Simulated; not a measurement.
# Phonons of MoSe2 (P6_3/mmc) against volume

Aim: how do the optical modes of MoSe2 (P6_3/mmc) move with volume?

Main program and level: unnamed code; DFT LDA, scalar-relativistic, plane waves, PAW; PAW set soft_1.

Experimental background.

“Mn-Intercalated MoSe2 under pressure: electronic structure and vibrational characterization of a dilute magnetic semiconductor” (2019, arxiv:1906.09923) reports for MoSe2, 2H, by XRD, Rietveld refinement (pristine commercial platelets on fused silica): lattice constant a 3.285 ± 0.003 Å; lattice constant c 12.921 ± 0.003 Å.

“Raman Scattering with infrared excitation resonant with MoSe2 indirect band gap” (2022, arxiv:2208.02505) reports for MoSe2, 2H, by Raman scattering (commercial single crystal, 300 K): Raman mode (A1g) 243.5 cm⁻¹; Raman mode (E2g(1)) 285 cm⁻¹.

The database entry behind the starting cell has ideal inner coordinates that were not refined, so it need not match the best structure at ambient conditions.

## 1. Set-up

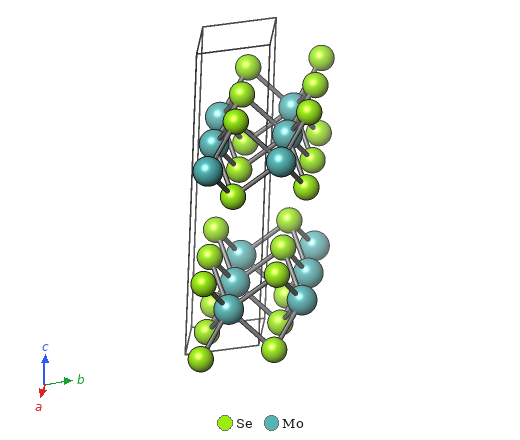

The cell as given, slightly off an axis (selenium green, molybdenum teal). 3×2×1 cells are drawn.

## 2. Bringing the structure to rest

Harmonic phonons are second derivatives at a point where the forces vanish, and they are wanted at zero stress, so atoms and cell are relaxed first.

input.yaml

```yaml
crystal:
  lattice:
    - [3.288, 0.0, 0.0]
    - [-1.644, 2.8474915276, 0.0]
    - [0.0, 0.0, 12.9]
  atoms:
    - { symbol: Se, position: [0.33333333, 0.66666667, 0.625] }
    - { symbol: Se, position: [0.66666667, 0.33333333, 0.125] }
    - { symbol: Se, position: [0.33333333, 0.66666667, 0.875] }
    - { symbol: Se, position: [0.66666667, 0.33333333, 0.375] }
    - { symbol: Mo, position: [0.33333333, 0.66666667, 0.25] }
    - { symbol: Mo, position: [0.66666667, 0.33333333, 0.75] }
kpoints:
  mp_grid: { grid: [9, 9, 2] }
hamiltonian:
  xc: lda
  pseudopotentials: { kind: paw, paw: { folder: soft_1 }, xc_functional: pbe }
scf:
  occupations: { method: gaussian, width: 0.02 }
output:
  forces: true
  stress: true
  eigenvalues: true
  write_density: true
  write_potential: true
  elf: true
  volumetric_format: npy
relax:
  adjacent_minimum: "off"
  f_tol: 0.005
  max_steps: 80
  cell: { stress_tol: 0.05 }
```

Launch:

```console
dft run input.yaml --threads 8 --pin off --max-ram 16384MiB --backend cpu --events-out ev --progress --plain --runs-dir out
```

Numbers of over 12 decimals in the logs are rounded to 6 here.

What it wrote:

```text
Engine: dft, aarch64-unknown-linux-gnu
Pseudopotentials: kind: paw
Pseudopotential: Se, paw, valence charge 16, recommended cutoff 420 eV (normal), soft_1/Se.paw
Pseudopotential: Mo, paw, valence charge 14, recommended cutoff 420 eV (normal), soft_1/Mo.paw
Functional definition: SPW92
  exchange = slater_x
  correlation = pw_c
Crystal: 6 atoms, lattice volume = 120.777 Å³
Basis set: ecut = 420 eV, 2395 PW (Γ)
Bands: 56, of which v1, the nominal top of the filled ones, is band 46 counted from 1 (45 counted from 0)
Symmetry: 24 space group operations
Space group: P63/mmc (ITA 194), of the structure as read, at distance tolerance 4.9e-5 Å
k-points: 24 of 162
Non-local potential: Se, projectors of the file, l = 0: 2, l = 1: 2, l = 2: 3, l = 3: 1
Non-local potential: Mo, projectors of the file, l = 0: 3, l = 1: 2, l = 2: 2, l = 3: 1
PAW form: soft (Blöchl's): semilocal exchange-correlation on the pseudo side does not see the compensation charge
PAW frozen core: Se, regenerated for the run's functional, and the local potential with it (the file was generated under x = pbe(κ = 0.804, μ = 0.219515), c = pbe(β = 0.066725))
PAW frozen core: Mo, regenerated for the run's functional, and the local potential with it (the file was generated under x = pbe(κ = 0.804, μ = 0.219515), c = pbe(β = 0.066725))
PAW one-centre angular grid: Se, 590 points (default); XC on 64 Gauss nodes
PAW one-centre angular grid: Mo, 590 points (default); XC on 64 Gauss nodes
Initial density: superposition of atomic densities (chi_scale 0.1, normalization cell, long waves kept (reshape's long-wave potential 0.08 eV rms))
Initial wavefunctions: pseudopotential atomic-orbital guess
Functional: x = slater, c = lda
SCF iter   1: F=—  HF=-31224.614337 eV  |F-HF|=—  |Δ(HF+E_count)|=         —  Δρ=4.31e-2  dr2=4.87e0  ethr=3.10e-3  ⟨swp⟩=6.5  Hψ=4831  notcnv=0
preconditioner: auto → Resta (q_TF=auto, 2.607 Å⁻¹)  ε∞=6.2  [insulator: Δε(μ)=0.442 eV  Ē_g=8.929 eV  σ=0.020 eV  W_gap=1.00  n_scr=40 (ndim 8)  ℏωp=20.3 eV  f_vac=0.026  D(μ)=0.00/eV (n_scr^D=0)  ε∞_Penn≈6.2]
SCF iter   2: F=—  HF=-31223.588166 eV  |F-HF|=—  |Δ(HF+E_count)|=    1.03e0  Δρ=2.52e-2  dr2=1.41e0  ethr=3.10e-3  ⟨swp⟩=2.0  Hψ=1883  notcnv=0  defer=50
SCF iter   3: F=—  HF=-31223.159468 eV  |F-HF|=—  |Δ(HF+E_count)|=   4.29e-1  Δρ=6.38e-3  dr2=1.26e-1  ethr=1.53e-3  ⟨swp⟩=2.7  Hψ=1846  notcnv=0  defer=51
SCF iter   4: F=—  HF=-31223.143794 eV  |F-HF|=—  |Δ(HF+E_count)|=   1.57e-2  Δρ=3.08e-3  dr2=1.97e-2  ethr=1.37e-4  ⟨swp⟩=2.5  Hψ=1854  notcnv=0  defer=51
SCF iter   5: F=—  HF=-31223.140748 eV  |F-HF|=—  |Δ(HF+E_count)|=   3.05e-3  Δρ=8.44e-4  dr2=1.45e-3  ethr=2.14e-5  ⟨swp⟩=2.1  Hψ=1655  notcnv=0  defer=50
SCF iter   6: F=—  HF=-31223.140665 eV  |F-HF|=—  |Δ(HF+E_count)|=   8.35e-5  Δρ=2.21e-4  dr2=8.78e-5  ethr=1.58e-6  ⟨swp⟩=2.0  Hψ=1653  notcnv=0  defer=50
SCF iter   7: F=—  HF=-31223.140676 eV  |F-HF|=—  |Δ(HF+E_count)|=   1.16e-5  Δρ=6.94e-5  dr2=5.15e-6  ethr=9.55e-8  ⟨swp⟩=2.0  Hψ=2352  notcnv=0  defer=50
SCF iter   8: F=—  HF=-31223.140673 eV  |F-HF|=—  |Δ(HF+E_count)|=   3.10e-6  Δρ=3.35e-5  dr2=1.03e-6  ethr=5.60e-9  ⟨swp⟩=2.0  Hψ=2350  notcnv=0  defer=50
SCF iter   9: F=-31223.140674 eV  HF=-31223.140674 eV  |F-HF|=2.06e-8  |Δ(HF+E_count)|=   7.02e-7  Δρ=7.40e-6  dr2=6.49e-8  ethr=1.09e-10  ⟨swp⟩=13.7  Hψ=9967  notcnv=0
SCF 1 converged in 9 iterations: F = -31223.140674 eV  dr2 = 6.49e-8
  greatest PAW one-centre occupation: 1.000 electrons in one spin orbital (limit 2), on the Se atom at site 2 (counted from 0), in its partial waves of l = 2
relax step   1: F+E_penalty+E_count = -31223.14067398 eV  Δ(F+E_penalty+E_count) = +0.000e0 eV  max|allowed force component| = 5.783e-1 eV/Å  Δτ_max = 0.0000 Å  P = +0.561 GPa  Ω = 120.777 Å³  (9 SCF iters, dr2 threshold 1.00e-7 eV, accepted)
Crystal: 6 atoms, lattice volume = 106.851 Å³
Basis set: ecut = 420 eV, 2059 PW (Γ)
Initial density: handed on by an earlier stage of this run
Initial wavefunctions: those handed on with the density
iter 1 solved again at ethr=9.31e-4 eV; its pass at ethr=3.10e-3 eV (dr2=8.57e-1 eV) is discarded
SCF iter   1: F=—  HF=-31222.988567 eV  |F-HF|=—  |Δ(HF+E_count)|=         —  Δρ=1.73e-2  dr2=8.58e-1  ethr=9.31e-4  ⟨swp⟩=1.6  Hψ=6759  notcnv=0
preconditioner: auto → Resta (q_TF=auto, 2.661 Å⁻¹)  ε∞=6.9  [insulator: Δε(μ)=0.726 eV  Ē_g=8.906 eV  σ=0.020 eV  W_gap=1.00  n_scr=40 (ndim 8)  ℏωp=21.6 eV  f_vac=0.004  D(μ)=0.00/eV (n_scr^D=0)  ε∞_Penn≈6.9]
SCF iter   2: F=—  HF=-31222.862531 eV  |F-HF|=—  |Δ(HF+E_count)|=   1.26e-1  Δρ=8.41e-3  dr2=2.15e-1  ethr=9.31e-4  ⟨swp⟩=2.1  Hψ=1596  notcnv=0
SCF iter   3: F=—  HF=-31222.823223 eV  |F-HF|=—  |Δ(HF+E_count)|=   3.93e-2  Δρ=2.07e-3  dr2=3.74e-3  ethr=2.34e-4  ⟨swp⟩=3.0  Hψ=2078  notcnv=0
SCF iter   4: F=—  HF=-31222.823094 eV  |F-HF|=—  |Δ(HF+E_count)|=   1.29e-4  Δρ=4.92e-4  dr2=4.07e-4  ethr=4.07e-6  ⟨swp⟩=2.0  Hψ=2679  notcnv=0  defer=15
SCF iter   5: F=—  HF=-31222.822368 eV  |F-HF|=—  |Δ(HF+E_count)|=   7.25e-4  Δρ=2.09e-4  dr2=6.03e-5  ethr=4.42e-7  ⟨swp⟩=2.0  Hψ=2404  notcnv=0  defer=15
SCF iter   6: F=—  HF=-31222.822394 eV  |F-HF|=—  |Δ(HF+E_count)|=   2.55e-5  Δρ=7.26e-5  dr2=6.16e-6  ethr=6.55e-8  ⟨swp⟩=2.0  Hψ=2017  notcnv=0  defer=15
SCF iter   7: F=-31222.822393 eV  HF=-31222.822393 eV  |F-HF|=1.42e-7  |Δ(HF+E_count)|=   7.70e-7  Δρ=1.91e-5  dr2=2.63e-7  ethr=6.52e-10  ⟨swp⟩=8.4  Hψ=10572  notcnv=0
SCF 2 converged in 7 iterations: F = -31222.822393 eV  dr2 = 2.63e-7
  greatest PAW one-centre occupation: 1.000 electrons in one spin orbital (limit 2), on the Se atom at site 3 (counted from 0), in its partial waves of l = 2
relax step   2: F+E_penalty+E_count = -31222.82239336 eV  Δ(F+E_penalty+E_count) = +3.183e-1 eV  max|allowed force component| = 9.923e-1 eV/Å  Δτ_max = 0.1833 Å  P = +2.830 GPa  Ω = 106.851 Å³  energy of the carried Pulay correction = +2.210e-3 eV  (7 SCF iters, dr2 threshold 6.00e-7 eV, rejected (line search))
Crystal: 6 atoms, lattice volume = 118.054 Å³
Basis set: ecut = 420 eV, 2347 PW (Γ)
iter 1 solved again at ethr=5.31e-4 eV; its pass at ethr=3.10e-3 eV (dr2=4.88e-1 eV) is discarded
SCF iter   1: F=—  HF=-31223.298607 eV  |F-HF|=—  |Δ(HF+E_count)|=         —  Δρ=1.22e-2  dr2=4.94e-1  ethr=5.31e-4  ⟨swp⟩=1.6  Hψ=6048  notcnv=0
preconditioner: auto → Resta (q_TF=auto, 2.617 Å⁻¹)  ε∞=6.5  [insulator: Δε(μ)=0.910 eV  Ē_g=8.705 eV  σ=0.020 eV  W_gap=1.00  n_scr=40 (ndim 8)  ℏωp=20.5 eV  f_vac=0.040  D(μ)=0.00/eV (n_scr^D=0)  ε∞_Penn≈6.5]
SCF iter   2: F=—  HF=-31223.221136 eV  |F-HF|=—  |Δ(HF+E_count)|=   7.75e-2  Δρ=6.96e-3  dr2=7.55e-2  ethr=5.31e-4  ⟨swp⟩=2.8  Hψ=1793  notcnv=0
SCF iter   3: F=—  HF=-31223.204137 eV  |F-HF|=—  |Δ(HF+E_count)|=   1.70e-2  Δρ=2.97e-3  dr2=3.31e-2  ethr=8.20e-5  ⟨swp⟩=2.1  Hψ=1922  notcnv=0  defer=8
SCF iter   4: F=—  HF=-31223.199428 eV  |F-HF|=—  |Δ(HF+E_count)|=   4.71e-3  Δρ=1.31e-3  dr2=1.94e-3  ethr=3.59e-5  ⟨swp⟩=2.8  Hψ=1919  notcnv=0  defer=12
SCF iter   5: F=—  HF=-31223.199218 eV  |F-HF|=—  |Δ(HF+E_count)|=   2.10e-4  Δρ=2.32e-4  dr2=1.12e-4  ethr=2.11e-6  ⟨swp⟩=2.0  Hψ=2414  notcnv=0  defer=12
SCF iter   6: F=—  HF=-31223.199076 eV  |F-HF|=—  |Δ(HF+E_count)|=   1.42e-4  Δρ=1.47e-4  dr2=2.42e-5  ethr=1.22e-7  ⟨swp⟩=2.0  Hψ=2380  notcnv=0  defer=12
SCF iter   7: F=—  HF=-31223.199096 eV  |F-HF|=—  |Δ(HF+E_count)|=   2.03e-5  Δρ=3.74e-5  dr2=1.99e-6  ethr=2.63e-8  ⟨swp⟩=2.0  Hψ=2380  notcnv=0  defer=12
SCF iter   8: F=—  HF=-31223.199098 eV  |F-HF|=—  |Δ(HF+E_count)|=   1.56e-6  Δρ=1.22e-5  dr2=1.16e-7  ethr=2.16e-9  ⟨swp⟩=2.0  Hψ=2380  notcnv=0  defer=12
SCF iter   9: F=—  HF=-31223.199098 eV  |F-HF|=—  |Δ(HF+E_count)|=   5.85e-8  Δρ=1.92e-6  dr2=5.59e-9  ethr=1.26e-10  ⟨swp⟩=2.8  Hψ=2438  notcnv=0  defer=12
SCF iter  10: F=—  HF=-31223.199098 eV  |F-HF|=—  |Δ(HF+E_count)|=   1.35e-9  Δρ=4.61e-7  dr2=2.53e-10  ethr=6.08e-12  ⟨swp⟩=2.0  Hψ=2365  notcnv=0  defer=12
SCF iter  11: F=-31223.199098 eV  HF=-31223.199098 eV  |F-HF|=2.18e-11  |Δ(HF+E_count)|=  2.91e-11  Δρ=9.42e-8  dr2=1.12e-11  ethr=1.00e-12  ⟨swp⟩=7.7  Hψ=6358  notcnv=0
SCF 3 converged in 11 iterations: F = -31223.199098 eV  dr2 = 1.12e-11
relax step   3: F+E_penalty+E_count = -31223.19909787 eV  Δ(F+E_penalty+E_count) = -5.842e-2 eV  max|allowed force component| = 2.097e-1 eV/Å  Δτ_max = 0.0647 Å  P = -1.878 GPa  Ω = 118.054 Å³  energy of the carried Pulay correction = +4.118e-4 eV  (11 SCF iters, accepted)
[...]
relax step   4: F+E_penalty+E_count = -31223.20852654 eV  Δ(F+E_penalty+E_count) = -9.429e-3 eV  max|allowed force component| = 1.348e-2 eV/Å  Δτ_max = 0.0003 Å  P = +0.263 GPa  Ω = 116.239 Å³  energy of the carried Pulay correction = +6.917e-4 eV  (6 SCF iters, dr2 threshold 6.00e-7 eV, accepted)
[...]
relax step   5: F+E_penalty+E_count = -31223.20882564 eV  Δ(F+E_penalty+E_count) = -2.991e-4 eV  max|allowed force component| = 7.339e-4 eV/Å  Δτ_max = 0.0014 Å  P = -0.004 GPa  Ω = 116.398 Å³  energy of the carried Pulay correction = +6.670e-4 eV  (5 SCF iters, dr2 threshold 3.04e-7 eV, accepted)
Initial wavefunctions: pseudopotential atomic-orbital guess (no wavefunctions were taken with the density)
iter 1 solved again at ethr=4.70e-8 eV; its pass at ethr=3.10e-3 eV (dr2=4.32e-5 eV) is discarded
SCF iter   1: F=—  HF=-31223.208168 eV  |F-HF|=—  |Δ(HF+E_count)|=         —  Δρ=4.06e-5  dr2=5.95e-7  ethr=4.70e-8  ⟨swp⟩=3.9  Hψ=8838  notcnv=0
preconditioner: auto → Resta (q_TF=auto, 2.623 Å⁻¹)  ε∞=6.5  [insulator: Δε(μ)=0.841 eV  Ē_g=8.779 eV  σ=0.020 eV  W_gap=1.00  n_scr=40 (ndim 8)  ℏωp=20.7 eV  f_vac=0.027  D(μ)=0.00/eV (n_scr^D=0)  ε∞_Penn≈6.5]
SCF iter   2: F=—  HF=-31223.208167 eV  |F-HF|=—  |Δ(HF+E_count)|=   7.09e-7  Δρ=2.41e-5  dr2=2.48e-7  ethr=6.47e-10  ⟨swp⟩=2.0  Hψ=2266  notcnv=0
SCF iter   3: F=—  HF=-31223.208167 eV  |F-HF|=—  |Δ(HF+E_count)|=   1.56e-8  Δρ=5.65e-6  dr2=4.91e-8  ethr=2.70e-10  ⟨swp⟩=2.3  Hψ=1730  notcnv=0
SCF iter   4: F=—  HF=-31223.208167 eV  |F-HF|=—  |Δ(HF+E_count)|=   1.21e-8  Δρ=2.26e-6  dr2=1.10e-8  ethr=5.34e-11  ⟨swp⟩=2.1  Hψ=2296  notcnv=0
SCF iter   5: F=—  HF=-31223.208167 eV  |F-HF|=—  |Δ(HF+E_count)|=   1.14e-9  Δρ=8.27e-7  dr2=7.17e-10  ethr=1.20e-11  ⟨swp⟩=1.9  Hψ=1404  notcnv=0
SCF iter   6: F=-31223.208167 eV  HF=-31223.208167 eV  |F-HF|=7.28e-12  |Δ(HF+E_count)|=  2.04e-10  Δρ=1.45e-7  dr2=2.95e-11  ethr=1.00e-12  ⟨swp⟩=4.8  Hψ=6932  notcnv=0
SCF 6 converged in 6 iterations: F = -31223.208167 eV  dr2 = 2.95e-11
relax step   6: F+E_penalty+E_count = -31223.20816721 eV  Δ(F+E_penalty+E_count) = +6.584e-4 eV  max|allowed force component| = 5.375e-4 eV/Å  Δτ_max = 0.0000 Å  P = -0.004 GPa  Ω = 116.398 Å³  stress off target by 1.07e-2 GPa  SCF on the basis re-selected at this cell (its energy is not comparable with the rows above)  (6 SCF iters)
basis re-selected at this cell: Δ(F+E_penalty+E_count) = +6.584e-4 eV, ΔP = -0.000 GPa vs the last step (what re-selecting the basis moved, of the pressure what is left beyond the Pulay correction that the steps carried, after the strain that the cell walked since its last selection, with what the two solves' SCF thresholds leave and, on support functions, any second-order correction that the steps lacked; it is no m [...]
SCF converged after 6 iterations
Free energy (F): -31223.208167 eV
Harris-Foulkes:  -31223.208167 eV  (|F-HF|=7.28e-12)
Internal energy: -31223.208167 eV  (E = F + TS)
E sigma→0 (E₀):  -31223.208167 eV
Fermi energy:    12.914102 eV
--- Per-component energies (eV) ---
  E_band       = -1632.416372
  E_kinetic    = 1296.504230
  E_local      = -12406.591459  (includes V_loc(G=0)·N_el)
  E_nonlocal   = -1093.374890
  E_hartree    = 6240.383102
  E_xc         = -693.099896
  E_vxc        = -805.664985  (∫ρ·V_xc dr)
  E_paw        = -14383.422339  (= ΣΔE_a)
  E_vpaw       = -1104.054003  (= ΣTr[D̂ρ^β])
  E_aug_tail   = -0.001424  (compensation charges beyond the density's cutoff)
  E_ewald      = -10193.420562
  E_core_change = 9.815071  (= ΣΔE_core)
  E_smearing   = -0.000000  (= −TS)
  E_closure    = 0.000000  (closes the sum)
  Σ components = -31223.208167   (vs F -31223.208167, Δ=0.00e0)
--- Forces (eV/Å), atoms counted from 1 ---
  atom   1  Se    -0.00000000     0.00000000     0.00053753
  atom   2  Se     0.00000000    -0.00000000     0.00053753
  atom   3  Se    -0.00000000     0.00000000    -0.00053753
  atom   4  Se     0.00000000    -0.00000000    -0.00053753
  atom   5  Mo     0.00000000     0.00000000     0.00000000
  atom   6  Mo     0.00000000    -0.00000000    -0.00000000
  max |Σ_I F_I| component: 6.94e-18 eV/Å
--- Stress (GPa, compression-positive) ---
       -0.010688      -0.000000       0.000000
       -0.000000      -0.010688       0.000000
        0.000000       0.000000       0.008240
  P = ⅓ Tr σ = -0.0044 GPa (-0.044 kbar)
--- Band table (eV; the first three rows and the last of 24) ---
  k-point 0: bands = [... 42 lower, 10.9706, 11.2307, 11.7498, 12.4944, 15.0486, 15.0486, 15.1274, 15.1274, ... 6 higher]
  k-point 1: bands = [... 42 lower, 10.9434, 10.9434, 12.3115, 12.3115, 15.0675, 15.0675, 15.0675, 15.0675, ... 6 higher]
  k-point 2: bands = [... 42 lower, 10.9404, 11.2781, 11.9261, 12.1860, 14.6329, 14.6726, 14.7718, 14.8833, ... 6 higher]
  k-point 23: bands = [... 42 lower, 9.8410, 9.8410, 12.0240, 12.0240, 13.6927, 13.6927, 14.5538, 14.5538, ... 6 higher]
--- Relaxed structure (5 steps of the walk, 4 accepted, 1 SCFs on fresh bases) ---
  F+E_penalty+E_count = -31223.20816721 eV   max|allowed force component| = 5.375e-4 eV/Å   (the final SCF, on the basis selected at the relaxed cell)
  cell:  # Å, volume = 116.3978 Å³
    - [3.248272, 0, 0]
    - [-1.624136, 2.813086, 0]
    - [0, 0, 12.738245]
  atoms:
    - { symbol: Se, position: [0.333333, 0.666667, 0.619899] }
    - { symbol: Se, position: [0.666667, 0.333333, 0.119899] }
    - { symbol: Se, position: [0.333333, 0.666667, 0.880101] }
    - { symbol: Se, position: [0.666667, 0.333333, 0.380101] }
    - { symbol: Mo, position: [0.333333, 0.666667, 0.25] }
    - { symbol: Mo, position: [0.666667, 0.333333, 0.750000] }
```

Wall time 11 s (8 threads of Arm Neoverse V1, shared host); peak memory 0.69 GiB.

Step by step:

```csv
step,energy less that of the first step (eV),largest force component (eV/Å),pressure (GPa),volume (Å³)
1,0.0000,0.5783,0.56,120.78
2,0.3183,0.9923,2.83,106.85
3,-0.0584,0.2097,-1.88,118.05
4,-0.0679,0.0135,0.26,116.24
5,-0.0682,0.0007,0.00,116.40
6*,-0.0675,0.0005,0.00,116.40
```

Relaxation steps marked * repeat the geometry before them on a plane-wave basis chosen anew for their cell, so energy and pressure can jump there. Relaxation step 2 was tried and not accepted.

Forces are held to the 24 operations that the run works with; a distortion that breaks them can't arise in this run.

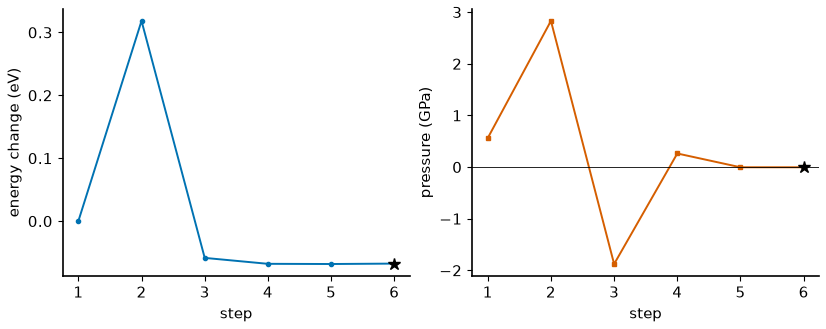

Energy and pressure along the relaxation. Stars mark steps on a basis chosen anew.

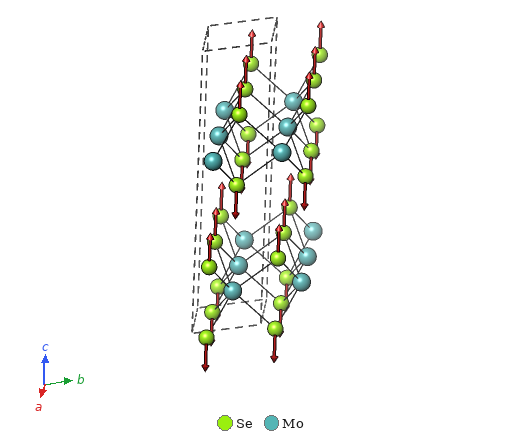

Displacements in the relaxation, exaggerated, measured against the changing cell; the longest in the cell stands for 0.06 Å. 3×2×1 cells are drawn.

```csv
"conventional cell, symmetrised",before,after,change
a (Å),3.288,3.248,-1.2 %
b (Å),3.288,3.248,-1.2 %
c (Å),12.900,12.738,-1.3 %
volume (Å³/atom),20.13,19.40,-3.6 %
```

The atoms that moved most (Å, as changes of fractional coordinates times the final cell):

```csv
atom,dx,dy,dz,length
Se1,0.000,0.000,-0.065,0.065
Se4,0.000,0.000,0.065,0.065
Se2,0.000,0.000,-0.065,0.065
Se3,0.000,0.000,0.065,0.065
```

Numbers from this step:

```yaml
pressure: -0.004379 GPa
gap_on_the_k_mesh: 0.8406 eV
volume_per_atom: 19.40 Å³
```

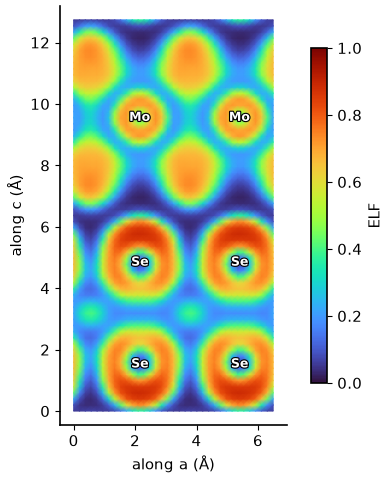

ELF in the ac plane at fractional y = 0.333, with atoms of Se and Mo within 0.2 Å of it. It is the smooth field of the valence electrons, not physical close to the nuclei.

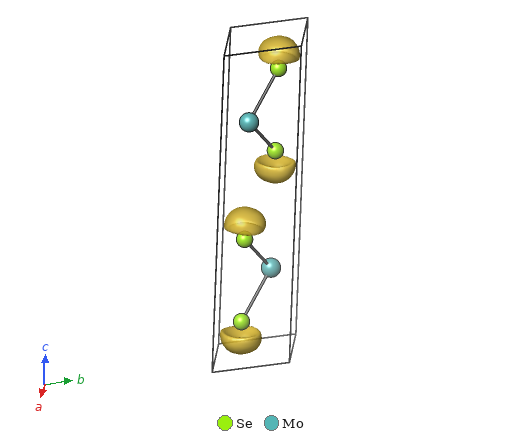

Surface of ELF = 0.8.

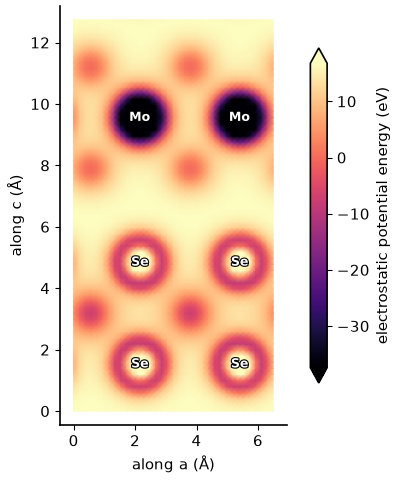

Electrostatic potential energy in the ac plane at fractional y = 0.333, with atoms of Se and Mo within 0.2 Å of it. With pseudopotentials it is smooth inside the atoms' cores, unlike the true potential.

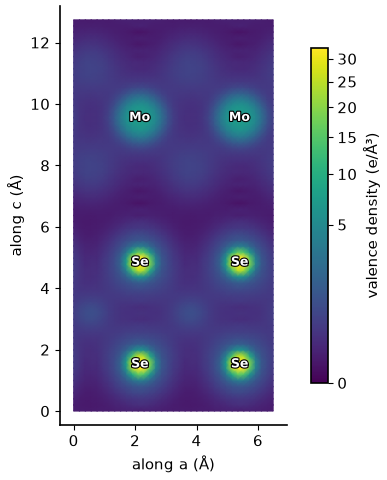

Valence density in the ac plane at fractional y = 0.333, with atoms of Se and Mo within 0.2 Å of it. It is the smooth field of the valence electrons, not physical close to the nuclei. The colour scale is stretched toward low values.

In this step the volume went from 20.13 to 19.40 Å³/atom.

(Continued in part 2 of 3.)

[Logs are printed without paths, hosts, clocks, repeated set-up lines and the standing remarks that a program may print on its own settings, such as how far it seeks lower states.]

[Hosts, paths, dates, database ids (printed as entryN), source tags and the programs' standing remarks are cut or masked in the printed files.]
